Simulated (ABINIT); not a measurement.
Two runs on MgF2 (Sellaite).

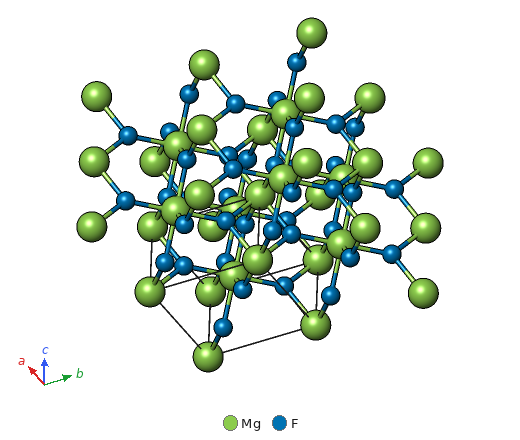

The structure (magnesium green, fluorine blue). 2×2×2 cells are drawn. Some periodic images of atoms are drawn too.

```xyz
6
Lattice="4.6250 0.0000 0.0000 0.0000 4.6250 0.0000 0.0000 0.0000 3.0520" Properties=species:S:1:pos:R:3 pbc="T T T"
Mg    0.0000    0.0000    0.0000
Mg    2.3125    2.3125    1.5260
F     1.4014    1.4014    0.0000
F     0.9111    3.7139    1.5260
F     3.2236    3.2236    0.0000
F     3.7139    0.9111    1.5260
```

The cell and positions come from the Crystallography Open Database and are kept as given unless a step says otherwise.

The first (ABINIT, G0W0 on PBE, norm-conserving files, 4×4×4 mesh, 67 bands, screening to 106.1 eV, Godby-Needs plasmon pole) moved the gap on the mesh from 7.15 eV to 11.27 eV.

Q: What gap does the second give (ABINIT, evGW on PBE, norm-conserving files, 4×4×4 mesh, 67 bands, screening to 106.1 eV, Godby-Needs plasmon pole, carried to self-consistency)?

12.78 eV, that is +1.50 eV from the first. Updating W too weakens the screening and widens the gap further.

The 4×4×4 mesh is coarse for this cell, which bears on the long-range parts of exchange and screening.

In the updated screening the q = 0 part is built from Kohn-Sham bands under a rigid shift, the other q from the quasiparticle levels.

Measured cost of this study's runs, whether or not they are used above (ABINIT, PBE, MgF2, 6 atoms, cutoff 38 Ha), all on 4 MPI ranks of AMD EPYC 9R45 (Zen 5), shared host:

| run | k-mesh | bands | screening cutoff | frequencies | runs | wall time |
| --- | --- | --- | --- | --- | --- | --- |
| SCF | 4×4×6 | – | – | – | 1 | 31 s |
| states at fixed density | 4×4×4 | 73 | – | – | 1 | 30 s |
| screening | 4×4×4 | 67 | 3.9 Ha | plasmon pole | 1 | 3 min |
| G0W0 self-energy | 4×4×4 | 67 | 3.9 Ha | plasmon pole | 1 | 6.3 s |
| screening, one cycle | 4×4×4 | 67 | 3.9 Ha | plasmon pole | 6 | 14 s to 2.5 min each |
| evGW self-energy, one cycle | 4×4×4 | 67 | 3.9 Ha | plasmon pole | 3 | 5.3 to 5.6 min each |

Each time is that of one step. Some steps read the files of earlier runs, which need not all be listed here.

[Paths, hosts, dates, memory and timing lines, banners, echoed tables and standing remarks are left out of the program output.]

[Logs are printed without paths, hosts, clocks, repeated set-up lines and the standing remarks that a program may print on its own settings, such as how far it seeks lower states.]

[Runs of the session that timed out or met a known fault of the program may be left out.]

[Hosts, paths, dates, database ids (printed as entryN), source tags and the programs' standing remarks are cut or masked in the printed files.]

[G0W0 gaps are taken among the corrected bands and points alone; a level outside them can change the order at an edge.]

[Where the unnamed code stands beside ABINIT at settings called matched, ABINIT's density can come from a denser mesh and the files from another edition; pairs whose starting gaps differed by over 0.03 eV were left out, so agreement reads better than it is.]
